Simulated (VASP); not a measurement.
# Vibrational modes of TiSb₂

TiSb₂ in the tetragonal space group I4/mcm, with a = 6.722 Å and c = 5.806 Å. Drawn are two of the zone-centre modes. The arrows give direction and relative size of each atom's displacement. Modes computed with PBE in VASP (8 × 8 × 8 k-points), at the computed lattice constants.

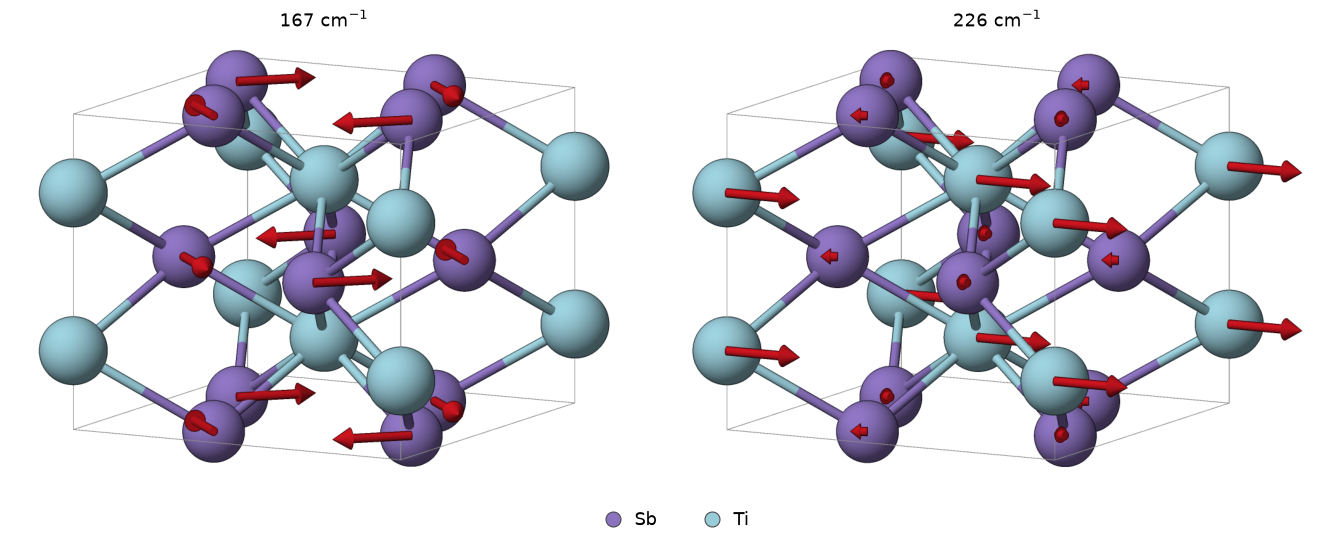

The mode at 167 cm⁻¹: the Ti atoms stay at rest and the Sb atoms move. The mode at 226 cm⁻¹ is twofold, so the motion can also point elsewhere; in it Ti has 81 % of the kinetic energy.

Run time: 22 min on 4 MPI ranks of AMD EPYC 7R43 (Zen 3), shared host (VASP, DFPT phonons, PBE, TiSb2, 6 atoms, k-mesh 8×8×8, cutoff 450 eV).
